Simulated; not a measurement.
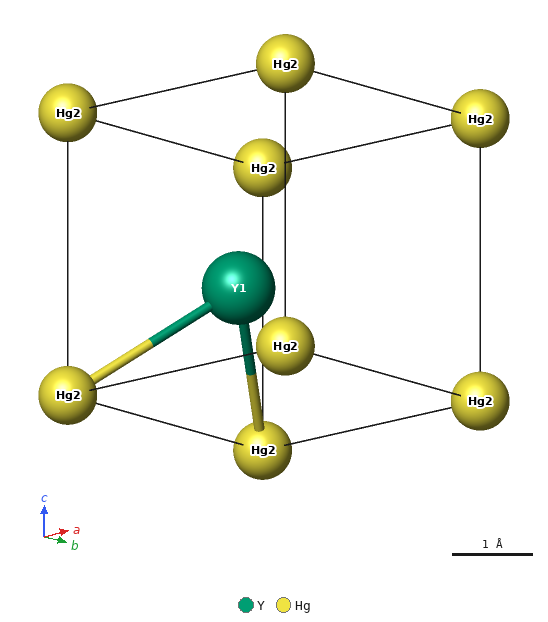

Fig. 1: The structure as given in the input (ball-and-stick view of the cell of the calculation, seen at an oblique angle; atoms are numbered from 1 in the order of the input). An atom can appear more than once, as a periodic image. Near neighbours in the periodic cell (some may lie outside the picture): Y has 2 Hg at 2.70 Å; Hg has 2 Y at 2.70 Å.

Single-point calculation of YHg

The run: single-point calculation of YHg (Pm, 2 atoms in the cell). Method and program: DFT r2SCAN, scalar-relativistic, plane waves, PAW, no spin polarisation.

The structure derives from an entry of the Crystallography Open Database. It belongs to a series of runs on one base structure; here: atom 1 (Y) moved by (-0.600, -0.300) A along x and z. Figures and captions count atoms from 1; the log counts them from 0 in places.

Input file:
```yaml
crystal:
  lattice:
    - [3.682, 0.0, 0.0]
    - [0.0, 3.682, 0.0]
    - [0.0, 0.0, 3.682]
  atoms:
    - { symbol: "Y", position: [0.3370450842, 0.5, 0.4185225421] }
    - { symbol: Hg, position: [0.0, 0.0, 0.0] }
basis:
  ecutwfc: 500
kpoints:
  mp_grid: { grid: [14, 14, 14] }
hamiltonian:
  xc: r2scan
scf:
  occupations: { method: gaussian, width: 0.15 }
output:
  forces: true
  stress: true
  eigenvalues: true
  write_density: true
  write_potential: true
  elf: true
  volumetric_format: npy
```

Launched with:
```bash
dft run input.yaml --threads 1 --pin off --max-ram 2560MiB --backend cpu --events-out ev --progress --plain --runs-dir out
```

Output:
```
Engine: dft, aarch64-unknown-linux-gnu
Pseudopotentials: kind: paw
Pseudopotential: Y, paw, valence charge 11, recommended cutoff 500 eV (meta_gga), Y.paw
Pseudopotential: Hg, paw, valence charge 20, recommended cutoff 500 eV (meta_gga), Hg.paw
Functional definition: r2SCAN
  parameter k0 = 0.174
  parameter k1 = 0.065
  parameter a1 = 4.9479
  exchange = r2scan_x(k0 = k0, k1 = k1, a1 = a1)
  correlation = r2scan_c
Crystal: 2 atoms, lattice volume = 49.917 Å³
Basis set: ecut = 500 eV, 1309 PW (Γ), exchange–correlation on 108×108×108 points (64 copies of the dense FFT grid, shifted against one another)
Bands: 20, of which v1, the nominal top of the filled ones, is band 16 counted from 1 (15 counted from 0)
Symmetry: 2 space group operations
Space group: Pm (ITA 6), of the structure as read, at distance tolerance 3.7e-5 Å
k-points: 800 of 2744 (time reversal used)
Non-local potential: Y, projectors of the file, l = 0: 3, l = 1: 2, l = 2: 2, l = 3: 1
Non-local potential: Hg, projectors of the file, l = 0: 3, l = 1: 2, l = 2: 2, l = 3: 1
PAW form: soft (Blöchl's): semilocal exchange-correlation on the pseudo side does not see the compensation charge
PAW frozen core: Y, regenerated for the run's functional (the file was generated under x = pbe(κ = 0.804, μ = 0.2195149727645171), c = pbe(β = 0.06672455060314922))
PAW frozen core: Hg, regenerated for the run's functional (the file was generated under x = pbe(κ = 0.804, μ = 0.2195149727645171), c = pbe(β = 0.06672455060314922))
PAW one-centre angular grid: Y, 590 points (default); XC on 160 Gauss nodes
PAW one-centre angular grid: Hg, 590 points (default); XC on 160 Gauss nodes
Initial density: superposition of atomic densities (neutral atoms: chi_scale 0, normalization atom), corrected by the library's trained network
Initial wavefunctions: pseudopotential atomic-orbital guess
Functional: x = r2scan, c = r2scan; τ floored in thin density (d = 2e-4 eV/Å³)
SCF iter   1: F=—  HF=-17688.019173 eV  |F-HF|=—  |Δ(HF+E_count)|=         —  Δρ=7.59e-3  dr2=4.73e-2  dr2_τ=1.48e-2  ethr=1.77e-3  ⟨swp⟩=5.4  Hψ=66604  notcnv=0
preconditioner: auto → Kerker (q_TF=auto, 2.520 Å⁻¹)  [metal: Δε(μ)=0.011 eV  Ē_g=14.338 eV  σ=0.150 eV  W_gap=0.04  n_scr=18 (ndim 8)  ℏωp=24.1 eV  f_vac=0.000  D(μ)=1.10/eV (n_scr^D=6)]
SCF iter   2: F=—  HF=-17688.061359 eV  |F-HF|=—  |Δ(HF+E_count)|=   4.22e-2  Δρ=4.58e-3  dr2=1.94e-2  dr2_τ=5.39e-4  ethr=1.53e-4  ⟨swp⟩=2.6  Hψ=31418  notcnv=0  defer=27
SCF iter   3: F=—  HF=-17688.058612 eV  |F-HF|=—  |Δ(HF+E_count)|=   2.75e-3  Δρ=1.16e-3  dr2=9.95e-4  dr2_τ=1.28e-4  ethr=6.26e-5  ⟨swp⟩=2.4  Hψ=22792  notcnv=0  defer=27
SCF iter   4: F=—  HF=-17688.058812 eV  |F-HF|=—  |Δ(HF+E_count)|=   2.00e-4  Δρ=3.69e-4  dr2=1.05e-4  dr2_τ=2.39e-6  ethr=3.21e-6  ⟨swp⟩=2.5  Hψ=23638  notcnv=0  defer=27
SCF iter   5: F=—  HF=-17688.058857 eV  |F-HF|=—  |Δ(HF+E_count)|=   4.49e-5  Δρ=1.18e-4  dr2=9.49e-6  dr2_τ=4.76e-7  ethr=3.37e-7  ⟨swp⟩=2.7  Hψ=25395  notcnv=0  defer=27
SCF iter   6: F=—  HF=-17688.058865 eV  |F-HF|=—  |Δ(HF+E_count)|=   8.55e-6  Δρ=4.56e-5  dr2=1.74e-6  dr2_τ=1.08e-7  ethr=3.06e-8  ⟨swp⟩=2.0  Hψ=23487  notcnv=0  defer=27
SCF iter   7: F=—  HF=-17688.058866 eV  |F-HF|=—  |Δ(HF+E_count)|=   5.07e-7  Δρ=1.40e-5  dr2=1.64e-7  dr2_τ=1.99e-8  ethr=5.63e-9  ⟨swp⟩=2.1  Hψ=23884  notcnv=0  defer=27
SCF iter   8: F=-17688.058866 eV  HF=-17688.058866 eV  |F-HF|=4.94e-9  |Δ(HF+E_count)|=   2.59e-8  Δρ=3.85e-6  dr2=1.15e-8  dr2_τ=3.73e-10  ethr=3.23e-10  ⟨swp⟩=9.6  Hψ=99883  notcnv=0
SCF 1 converged in 8 iterations: F = -17688.058866 eV  dr2 = 1.15e-8
  greatest PAW one-centre occupation: 1.002 electrons in one spin orbital (limit 2), on the Hg atom at site 1 (counted from 0), in its partial waves of l = 0
```

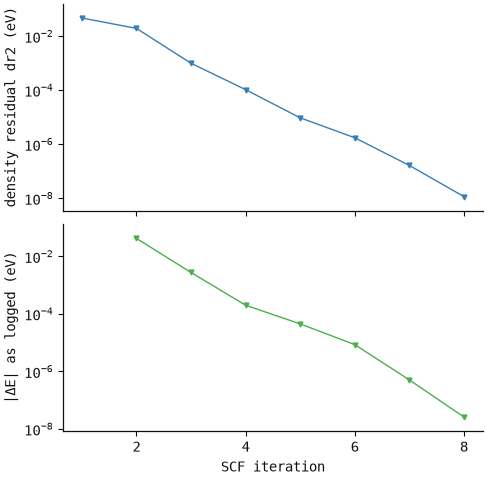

Fig. 2: Convergence of the self-consistent field: density residual dr2 and size of the energy change against the SCF iteration. The residual falls at every step.

```
SCF converged after 8 iterations
Free energy (F): -17688.058866 eV
Harris-Foulkes:  -17688.058866 eV  (|F-HF|=4.94e-9)
Internal energy: -17688.046128 eV  (E = F + TS)
E sigma→0 (E₀):  -17688.052497 eV
Entropy (-TS):   -0.012738 eV (-6.369 meV/atom)
Fermi energy:    13.844273 eV
--- Per-component energies (eV) ---
  E_band       = -533.203347
  E_kinetic    = 913.383172
  E_local      = -3441.975704  (includes V_loc(G=0)·N_el)
  E_nonlocal   = 119.669772
  E_hartree    = 1433.936611
  E_xc         = -379.510739
  E_vxc        = -517.191241  (∫ρ·V_xc dr)
  E_paw        = -12811.255280  (= ΣΔE_a)
  E_vpaw       = -507.777727  (= ΣTr[D̂ρ^β])
  E_aug_tail   = 0.000387  (compensation charges beyond the density's cutoff)
  E_vtau       = 32.817165  (kinetic-family band-sum trace: ∫τ·v_τ [+ j·A + Jᵃ·Aᵃ] dr)
  E_ewald      = -3521.991465
  E_core_change = -0.302881  (= ΣΔE_core)
  E_smearing   = -0.012738  (= −TS)
  E_closure    = 0.000000  (closes the sum)
  Σ components = -17688.058866   (vs F -17688.058866, Δ=0.00e0)
--- Forces (eV/Å), atoms counted from 1 ---
  atom   1  Y      2.07406715     0.00000000     1.67106971
  atom   2  Hg    -2.07415543     0.00000000    -1.67109125
  max |Σ_I F_I| component: 8.83e-5 eV/Å
--- Stress (GPa, compression-positive) ---
        6.195266       0.000000       6.448542
        0.000000      12.982019       0.000000
        6.448542       0.000000       9.992566
  P = ⅓ Tr σ = 9.7233 GPa (97.233 kbar)
--- Band table (eV; the first three rows and the last of 800) ---
  k-point 0: bands = ["-104.4550", "-52.2760", "-52.2659", "-52.1626", "-30.6965", "-10.0193", "-10.0109", "-9.9091", "5.1118", "5.3929", "5.5120", "5.6373", "5.9853", "5.9903", "13.4057", "14.3129", "17.4934", "17.6745", "17.8916", "19.1504"]
  k-point 1: bands = ["-104.4549", "-52.2761", "-52.2659", "-52.1626", "-30.6956", "-10.0217", "-10.0186", "-9.9112", "5.1322", "5.4102", "5.5783", "5.6350", "5.9793", "5.9836", "13.4291", "14.2834", "17.2341", "17.5268", "17.8253", "18.9593"]
  k-point 2: bands = ["-104.4549", "-52.2764", "-52.2659", "-52.1627", "-30.6930", "-10.0553", "-10.0169", "-9.9137", "5.1810", "5.4431", "5.6294", "5.7942", "5.9559", "5.9777", "13.4554", "14.1671", "16.6796", "17.1977", "17.8489", "18.2763"]
  k-point 799: bands = ["-104.4549", "-52.2786", "-52.2689", "-52.1652", "-30.6463", "-10.2239", "-10.2115", "-10.1046", "5.5349", "5.6287", "5.6468", "6.2355", "6.3102", "10.1797", "11.8906", "12.0662", "13.6478", "18.4298", "18.7566", "19.0526"]
```

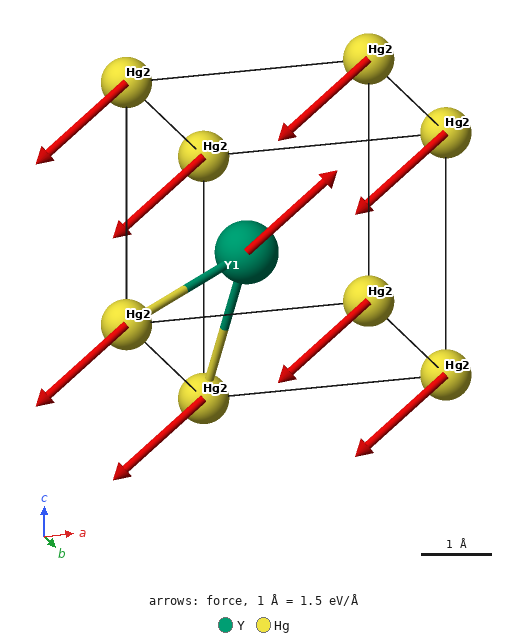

Fig. 3: Forces on the atoms as red arrows (ball-and-stick view of the cell of the calculation, seen at an oblique angle; atoms are numbered from 1 in the order of the input). The largest act on Hg2 (2.66 eV/Å); Y1 (2.66 eV/Å). The geometry is not a stationary point of this energy.

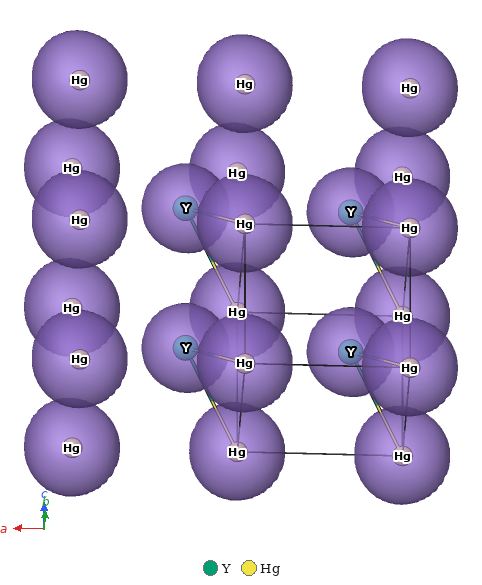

Fig. 4: Isosurface of the valence pseudo-density at 0.6 e/Å³ (purple), seen at an oblique angle. Sticks mark near contacts. The outline is the cell set on symmetry axes. At this value the density breaks into separate islands; it holds about 75 % of the electrons treated as valence (semicore included). It is pinched off along the Y–Hg (2.70 Å) contacts. On the grid the lowest density along these lines, outside the cores, is 0.34 e/Å³ (Y–Hg, 2.70 Å). Core electrons are frozen (PAW), so the fields are smoothed inside the atomic spheres.

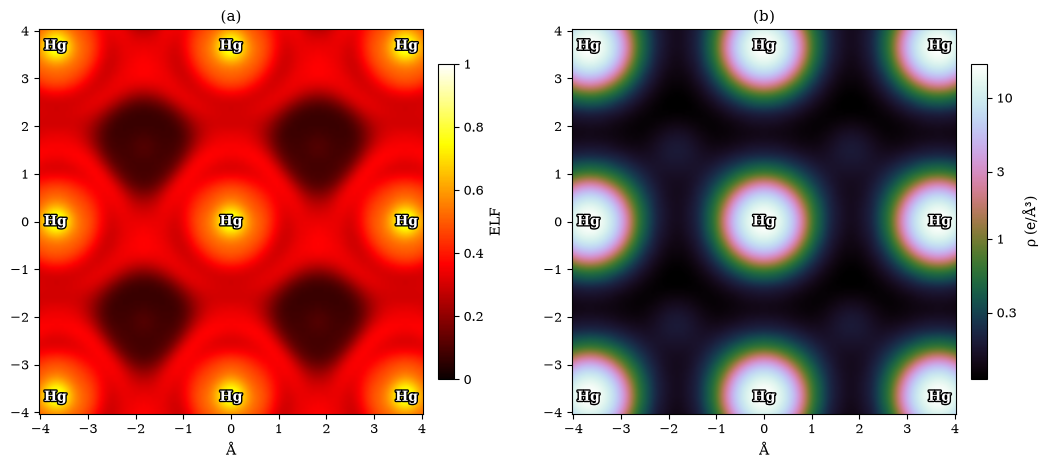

Fig. 5: (a) electron localisation function; (b) valence pseudo-density on the (100) plane of the conventional cell. The section cuts through Hg sites. Away from the nuclei the density in this plane falls to 0.1 e/Å³ at its lowest. The strong features right at Hg lie inside the PAW spheres (semicore, d or f shells) and say nothing about bonding.

Summary:

```csv
quantity,value
outcome,converged
space group (tolerance 0.01 Å),Pm (6)
electrons treated,31
free energy,−17688.0589 eV
Fermi energy,13.844 eV
gap on the k-point mesh,none (metallic)
pressure,9.72 GPa
largest force (length of the vector),2.664 eV/Å
hardware,"1 thread of Arm Neoverse V2, 24 GiB of memory available, shared host"
wall time,3.1 min
peak memory,1.2 GiB
```

Notes:

Spin–orbit coupling is left out, which matters for Hg.
